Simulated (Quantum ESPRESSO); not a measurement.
# Monolayer T-HfS2: surface electronic structure, part 5 of 6

How far below the vacuum do the levels of monolayer T-HfS2 lie, and where along the normal do they sit?

Quantum ESPRESSO 7.5; DFT, PBEsol, plane waves, ultrasoft GBRV pseudopotentials, scalar-relativistic (the session's first sound run).

So far, ionisation potential, upper face (eV): step 4 (planar potential and vacuum level) 6.43; step 7 (with spin–orbit coupling: planar potential) 6.34.

### Step 8. With spin–orbit coupling

Level of this step: DFT, PBEsol, plane waves, norm-conserving PseudoDojo pseudopotentials, with spin-orbit coupling (Quantum ESPRESSO).

The bands are solved at chosen points on the fixed potential.

Contents of bands.in:

```
&control
  calculation = 'bands'
  prefix = 'pes'
  outdir = './tmp'
  pseudo_dir = './pp'
  verbosity = 'high'
/
&system
  ibrav = 0
  nat = 3
  ntyp = 2
  ecutwfc = 58.0
  ecutrho = 232.0
  occupations = 'smearing'
  nbnd = 40
  smearing = 'fd'
  degauss = 0.00147
  noncolin = .true.
  lspinorb = .true.
/
&electrons
  conv_thr = 1.8e-08
  mixing_beta = 0.3
  electron_maxstep = 120
  mixing_mode = 'local-TF'
  diago_full_acc = .true.
/
ATOMIC_SPECIES
S 32.0600 S.upf
Hf 178.4900 Hf.upf
CELL_PARAMETERS angstrom
 3.639663910 0.000000000 0.000000000
 -1.819831950 3.152039930 0.000000000
 0.000000000 0.000000000 17.858804400
ATOMIC_POSITIONS crystal
S 0.333333330 0.666666670 0.579537570
Hf 0.000000000 0.000000000 0.500000000
S 0.666666670 0.333333330 0.420462430
K_POINTS crystal
61
 0.33333333 0.33333333 0.00000000 1
 0.31666667 0.31666667 0.00000000 1
 0.30000000 0.30000000 0.00000000 1
 0.28333333 0.28333333 0.00000000 1
 0.26666667 0.26666667 0.00000000 1
 0.25000000 0.25000000 0.00000000 1
 ! [... 53 more points ...]
 0.34166667 0.31666667 0.00000000 1
 0.33333333 0.33333333 0.00000000 1
```

Launch:

```
$ OMP_NUM_THREADS=1 mpirun -n 4 pw.x -nk 4 -in bands.in > bands.out
```

What it wrote:

```text
[banner, memory and clock lines left out]
Program PWSCF v.7.5 starts

          URL

     Atomic positions and unit cell read from directory:
     ./tmp/pes.save/

     Message from routine setup:
     using ibrav=0 with symmetry is DISCOURAGED, use correct ibrav instead

     G-vector sticks info

     bravais-lattice index     =            0
     lattice parameter (alat)  =       6.8780  a.u.
     unit-cell volume          =    1382.6173 (a.u.)^3
     number of atoms/cell      =            3
     number of atomic types    =            2
     number of electrons       =        24.00
     number of Kohn-Sham states=           40
     kinetic-energy cutoff     =      58.0000  Ry
     charge density cutoff     =     232.0000  Ry
     Exchange-correlation= PBESOL
                           (   1   4  10   8   0   0   0)
     Non magnetic calculation with spin-orbit

     celldm(1)=   6.877968  celldm(2)=   0.000000  celldm(3)=   0.000000
     celldm(4)=   0.000000  celldm(5)=   0.000000  celldm(6)=   0.000000

     crystal axes: (cart. coord. in units of alat)
               a(1) = (   1.000000   0.000000   0.000000 )
               a(2) = (  -0.500000   0.866025   0.000000 )
               a(3) = (   0.000000   0.000000   4.906718 )

     reciprocal axes: (cart. coord. in units 2 pi/alat)
               b(1) = (  1.000000  0.577351 -0.000000 )
               b(2) = (  0.000000  1.154701  0.000000 )
               b(3) = (  0.000000 -0.000000  0.203802 )

     PseudoPot. # 1 for S  read from file:
     ./pp/S.upf
     Pseudo is Norm-conserving + core correction, Zval =  6.0
     Generated using ONCVPSP code by D. R. Hamann
     Using radial grid of 1146 points, 10 beta functions with:
                l(1) =   0
                l(2) =   0
                l(3) =   1
                l(4) =   1
                l(5) =   1
                l(6) =   1
                l(7) =   2
                l(8) =   2
                l(9) =   2
               l(10) =   2

     PseudoPot. # 2 for Hf read from file:
     ./pp/Hf.upf
     Pseudo is Norm-conserving + core correction, Zval = 12.0
     Generated using ONCVPSP code by D. R. Hamann
     Using radial grid of 1696 points, 14 beta functions with:
                l(1) =   0
                l(2) =   0
                l(3) =   1
                l(4) =   1
                l(5) =   1
                l(6) =   1
                l(7) =   2
                l(8) =   2
                l(9) =   2
               l(10) =   2
               l(11) =   3
               l(12) =   3
               l(13) =   3
               l(14) =   3

     atomic species   valence    mass     pseudopotential
     S                 6.00    32.06000     S ( 1.00)
     Hf               12.00   178.49000     Hf( 1.00)

     12 Sym. Ops., with inversion, found

                                    s                        frac. trans.

      isym =  1     identity

 cryst.   s( 1) = (     1          0          0      )
                  (     0          1          0      )
                  (     0          0          1      )

 cart.    s( 1) = (  1.0000000 -0.0000000  0.0000000 )
                  (  0.0000000  1.0000000  0.0000000 )
                  (  0.0000000  0.0000000  1.0000000 )

      isym =  2     180 deg rotation - cart. axis [1,0,0]

 cryst.   s( 2) = (     1          0          0      )
                  (    -1         -1          0      )
                  (     0          0         -1      )

 cart.    s( 2) = (  1.0000000 -0.0000000  0.0000000 )
                  (  0.0000000 -1.0000000  0.0000000 )
                  (  0.0000000  0.0000000 -1.0000000 )

      isym =  3     120 deg rotation - cryst. axis [0,0,1]

 cryst.   s( 3) = (     0          1          0      )
                  (    -1         -1          0      )
                  (     0          0          1      )

 cart.    s( 3) = ( -0.5000000 -0.8660258  0.0000000 )
                  (  0.8660250 -0.5000000  0.0000000 )
                  (  0.0000000  0.0000000  1.0000000 )

      isym =  4     120 deg rotation - cryst. axis [0,0,-1]

 cryst.   s( 4) = (    -1         -1          0      )
                  (     1          0          0      )
                  (     0          0          1      )

 cart.    s( 4) = ( -0.5000000  0.8660258  0.0000000 )
                  ( -0.8660250 -0.5000000  0.0000000 )
                  (  0.0000000  0.0000000  1.0000000 )

      isym =  5     180 deg rotation - cryst. axis [0,1,0]

 cryst.   s( 5) = (    -1         -1          0      )
[...]
cart.    s( 5) = ( -0.5000000 -0.8660258  0.0000000 )
[...]
isym =  6     180 deg rotation - cryst. axis [1,1,0]

 cryst.   s( 6) = (     0          1          0      )
[...]
cart.    s( 6) = ( -0.5000000  0.8660258  0.0000000 )
[...]
isym =  7     inversion

 cryst.   s( 7) = (    -1          0          0      )
[...]
cart.    s( 7) = ( -1.0000000  0.0000000  0.0000000 )
[...]
isym =  8     inv. 180 deg rotation - cart. axis [1,0,0]

 cryst.   s( 8) = (    -1          0          0      )
[...]
cart.    s( 8) = ( -1.0000000  0.0000000  0.0000000 )
[...]
isym =  9     inv. 120 deg rotation - cryst. axis [0,0,1]

 cryst.   s( 9) = (     0         -1          0      )
[...]
cart.    s( 9) = (  0.5000000  0.8660258  0.0000000 )
[...]
isym = 10     inv. 120 deg rotation - cryst. axis [0,0,-1]

 cryst.   s(10) = (     1          1          0      )
[...]
cart.    s(10) = (  0.5000000 -0.8660258  0.0000000 )
[...]
isym = 11     inv. 180 deg rotation - cryst. axis [0,1,0]

 cryst.   s(11) = (     1          1          0      )
                  (     0         -1          0      )
                  (     0          0          1      )

 cart.    s(11) = (  0.5000000  0.8660258  0.0000000 )
                  (  0.8660250 -0.5000000  0.0000000 )
                  (  0.0000000  0.0000000  1.0000000 )

      isym = 12     inv. 180 deg rotation - cryst. axis [1,1,0]

 cryst.   s(12) = (     0         -1          0      )
                  (    -1          0          0      )
                  (     0          0          1      )

 cart.    s(12) = (  0.5000000 -0.8660258  0.0000000 )
                  ( -0.8660250 -0.5000000  0.0000000 )
                  (  0.0000000  0.0000000  1.0000000 )

   Cartesian axes

     site n.     atom                  positions (alat units)
         1        S      tau(   1) = (  -0.0000000   0.5773500   2.8436274  )
[...]
2        Hf     tau(   2) = (  0.0000000  0.0000000  0.5000000  )
         3        S      tau(   3) = (  0.6666667  0.3333333  0.4204624  )

     number of k points=    61  Fermi-Dirac smearing, width (Ry)=  0.0015
                       cart. coord. in units 2pi/alat
        k(    1) = (   0.3333333   0.5773505   0.0000000), wk =   0.0163934
        k(    2) = (   0.3166667   0.5484830   0.0000000), wk =   0.0163934
        k(    3) = (   0.3000000   0.5196155   0.0000000), wk =   0.0163934
        k(    4) = (   0.2833333   0.4907480   0.0000000), wk =   0.0163934
        k(    5) = (   0.2666667   0.4618804   0.0000000), wk =   0.0163934
        k(    6) = (   0.2500000   0.4330129   0.0000000), wk =   0.0163934
        k(    7) = (   0.2333333   0.4041454   0.0000000), wk =   0.0163934
        k(    8) = (   0.2166667   0.3752779   0.0000000), wk =   0.0163934
        k(    9) = (   0.2000000   0.3464103   0.0000000), wk =   0.0163934
        k(   10) = (   0.1833333   0.3175428   0.0000000), wk =   0.0163934
        k(   11) = (   0.1666667   0.2886753   0.0000000), wk =   0.0163934
        k(   12) = (   0.1500000   0.2598077   0.0000000), wk =   0.0163934
        k(   13) = (   0.1333333   0.2309402   0.0000000), wk =   0.0163934
        k(   14) = (   0.1166667   0.2020727   0.0000000), wk =   0.0163934
        k(   15) = (   0.1000000   0.1732052   0.0000000), wk =   0.0163934
        k(   16) = (   0.0833333   0.1443376   0.0000000), wk =   0.0163934
[...]
cryst. coord.
[...]
k(   54) = (   0.3916667   0.2166667   0.0000000), wk =   0.0163934
        k(   55) = (   0.3833333   0.2333333   0.0000000), wk =   0.0163934
        k(   56) = (   0.3750000   0.2500000   0.0000000), wk =   0.0163934
        k(   57) = (   0.3666667   0.2666667   0.0000000), wk =   0.0163934
        k(   58) = (   0.3583333   0.2833333   0.0000000), wk =   0.0163934
        k(   59) = (   0.3500000   0.3000000   0.0000000), wk =   0.0163934
        k(   60) = (   0.3416667   0.3166667   0.0000000), wk =   0.0163934
        k(   61) = (   0.3333333   0.3333333   0.0000000), wk =   0.0163934

     Dense  grid:    82591 G-vectors     FFT dimensions: (  36,  36, 180)

     Dynamical RAM for                 wfc:      12.59 MB

     Dynamical RAM for     wfc (w. buffer):      12.59 MB

     Dynamical RAM for           str. fact:       2.52 MB

     Dynamical RAM for           local pot:       0.00 MB

     Dynamical RAM for          nlocal pot:      20.46 MB

     Dynamical RAM for                qrad:      17.13 MB

     Dynamical RAM for          rho,v,vnew:      36.48 MB

     Dynamical RAM for           G-vectors:       5.36 MB

     Dynamical RAM for          h,s,v(r/c):       0.29 MB

     Dynamical RAM for          <psi|beta>:       0.16 MB

     Dynamical RAM for                 psi:      25.18 MB

     Dynamical RAM for                hpsi:      25.18 MB

     Dynamical RAM for      wfcinit/wfcrot:      18.92 MB

     The potential is recalculated from file :
     ./tmp/pes.save/charge-density

     Starting wfcs are   36 randomized atomic wfcs +    4 random wfcs

     Band Structure Calculation
     Davidson diagonalization with overlap

     Computing kpt #:     1  of    16 on this pool

     Computing kpt #:     2  of    16 on this pool

     Computing kpt #:     3  of    16 on this pool

     Computing kpt #:     4  of    16 on this pool

     Computing kpt #:     5  of    16 on this pool

     Computing kpt #:     6  of    16 on this pool

     Computing kpt #:     7  of    16 on this pool

     Computing kpt #:     8  of    16 on this pool

     Computing kpt #:     9  of    16 on this pool

     Computing kpt #:    10  of    16 on this pool

     Computing kpt #:    11  of    16 on this pool

     Computing kpt #:    12  of    16 on this pool

     Computing kpt #:    13  of    16 on this pool

     Computing kpt #:    14  of    16 on this pool

     Computing kpt #:    15  of    16 on this pool

     Computing kpt #:    16  of    16 on this pool

     ethr =  7.50E-11,  avg # of iterations = 66.9

     End of band structure calculation

          k = 0.3333 0.5774 0.0000 ( 10254 PWs)   bands (ev):

   -63.6740 -63.6740 -38.0329 -38.0329 -30.3617 -30.3617 -30.2987 -30.2987
   -13.4082 -13.4082 -13.3108 -13.3108  -5.7867  -5.7867  -5.5815  -5.5815
    -5.3906  -5.3906  -3.8539  -3.8539  -3.8203  -3.8203  -3.7207  -3.7207
     0.6975   0.6975   1.5578   1.5578   1.7924   1.7924   3.9513   3.9513
     4.0252   4.0252   6.0563   6.0563   7.0517   7.0517   7.0870   7.0870

          k = 0.3167 0.5485 0.0000 ( 10294 PWs)   bands (ev):

   -63.6740 -63.6740 -38.0327 -38.0327 -30.3619 -30.3619 -30.2977 -30.2977
   -13.4149 -13.4149 -13.3111 -13.3111  -5.8608  -5.8608  -5.5385  -5.5385
    -5.3335  -5.3335  -3.9084  -3.9084  -3.8316  -3.8316  -3.6571  -3.6571
     0.6884   0.6884   1.5255   1.5255   1.8276   1.8276   3.8021   3.8021
     4.1989   4.1989   6.0477   6.0477   6.8335   6.8335   7.0883   7.0883

          k = 0.3000 0.5196 0.0000 ( 10318 PWs)   bands (ev):

   -63.6741 -63.6741 -38.0323 -38.0323 -30.3621 -30.3621 -30.2951 -30.2951
   -13.4291 -13.4291 -13.3194 -13.3194  -5.9588  -5.9588  -5.5087  -5.5087
    -5.1902  -5.1902  -3.9897  -3.9897  -3.8647  -3.8647  -3.5465  -3.5465
     0.6724   0.6724   1.4473   1.4473   1.8993   1.8993   3.6491   3.6491
     4.4228   4.4228   6.0283   6.0283   6.5818   6.5818   6.9068   6.9068

          k = 0.2833 0.4907 0.0000 ( 10312 PWs)   bands (ev):

   -63.6742 -63.6742 -38.0314 -38.0314 -30.3616 -30.3616 -30.2913 -30.2913
[...]
k = 0.2667 0.4619 0.0000 ( 10322 PWs)   bands (ev):

[...]
k = 0.2500 0.4330 0.0000 ( 10306 PWs)   bands (ev):

[...]
k = 0.2333 0.4041 0.0000 ( 10320 PWs)   bands (ev):

[...]
k = 0.2167 0.3753 0.0000 ( 10296 PWs)   bands (ev):

[...]
k = 0.2000 0.3464 0.0000 ( 10298 PWs)   bands (ev):

[...]
k = 0.1833 0.3175 0.0000 ( 10302 PWs)   bands (ev):

[...]
k = 0.1667 0.2887 0.0000 ( 10321 PWs)   bands (ev):

[...]
k = 0.1500 0.2598 0.0000 ( 10311 PWs)   bands (ev):

[...]
k = 0.1333 0.2309 0.0000 ( 10309 PWs)   bands (ev):

[...]
k = 0.1167 0.2021 0.0000 ( 10343 PWs)   bands (ev):

[...]
k = 0.1000 0.1732 0.0000 ( 10341 PWs)   bands (ev):

[...]
k = 0.0833 0.1443 0.0000 ( 10341 PWs)   bands (ev):

[...]
k = 0.3917 0.4763 0.0000 ( 10316 PWs)   bands (ev):

[...]
k = 0.3833 0.4907 0.0000 ( 10312 PWs)   bands (ev):

[...]
k = 0.3750 0.5052 0.0000 ( 10330 PWs)   bands (ev):

[...]
k = 0.3667 0.5196 0.0000 ( 10326 PWs)   bands (ev):

[...]
k = 0.3583 0.5340 0.0000 ( 10312 PWs)   bands (ev):

[...]
k = 0.3500 0.5485 0.0000 ( 10292 PWs)   bands (ev):

[...]
k = 0.3417 0.5629 0.0000 ( 10264 PWs)   bands (ev):

[...]
-5.3762  -5.3762  -3.8708  -3.8708  -3.8237  -3.8237  -3.7011  -3.7011
     0.6936   0.6936   1.5518   1.5518   1.8008   1.8008   3.8905   3.8905
     4.0919   4.0919   6.0534   6.0534   6.9351   6.9351   7.1604   7.1604

          k = 0.3333 0.5774 0.0000 ( 10254 PWs)   bands (ev):

   -63.6740 -63.6740 -38.0329 -38.0329 -30.3617 -30.3617 -30.2987 -30.2987
   -13.4082 -13.4082 -13.3108 -13.3108  -5.7867  -5.7867  -5.5815  -5.5815
    -5.3906  -5.3906  -3.8539  -3.8539  -3.8203  -3.8203  -3.7207  -3.7207
     0.6975   0.6975   1.5578   1.5578   1.7924   1.7924   3.9513   3.9513
     4.0252   4.0252   6.0563   6.0563   7.0517   7.0517   7.0870   7.0870

     XML data file, pseudopotentials, collected wavefunctions

                                        0.00s GPU  (    1115 calls)
```

The job ended after 3.9 min (4 MPI ranks of Arm Neoverse V2, shared host).

Numbers from this step:

```
gap on the path              : 1.229 eV
least direct gap on the path : 1.927 eV
valence top on path          : -3.00e-4 eV
```

The electronic bands at the labelled points (eV, zero at the valence-band maximum; v1 is the highest filled band, c1 the lowest empty one):

| point | v4 | v3 | v2 | v1 | c1 | c2 | c3 | c4 |
| --- | --- | --- | --- | --- | --- | --- | --- | --- |
| K | -1.89 | -1.89 | -1.79 | -1.79 | 2.63 | 2.63 | 3.49 | 3.49 |
| Γ | -0.14 | -0.14 | 0.00 | 0.00 | 1.93 | 1.93 | 1.96 | 1.96 |
| M | -1.38 | -1.38 | -1.09 | -1.09 | 1.23 | 1.23 | 3.90 | 3.90 |
| K | -1.89 | -1.89 | -1.79 | -1.79 | 2.63 | 2.63 | 3.49 | 3.49 |

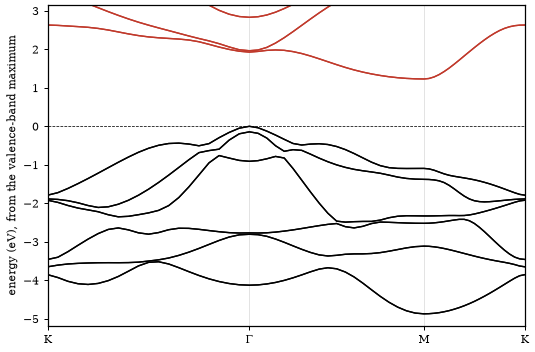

Electronic bands along the path; lines of filled and empty bands in two colours.

On this path the gap is indirect, 1.23 eV, with the valence top at Γ and the conduction bottom at M. The least direct gap is 1.93 eV.

[end of part 5 of 6]

[Logs are printed without paths, hosts, clocks, repeated set-up lines and the standing remarks that a program may print on its own settings, such as how far it seeks lower states.]

[Hosts, paths, dates, database ids (printed as entryN), source tags and the programs' standing remarks are cut or masked in the printed files.]

[Maps of the electrostatic potential energy from the unnamed code leave out the sawtooth potential of an applied field or a dipole correction, so their vacuum need not be flat; work functions include it.]
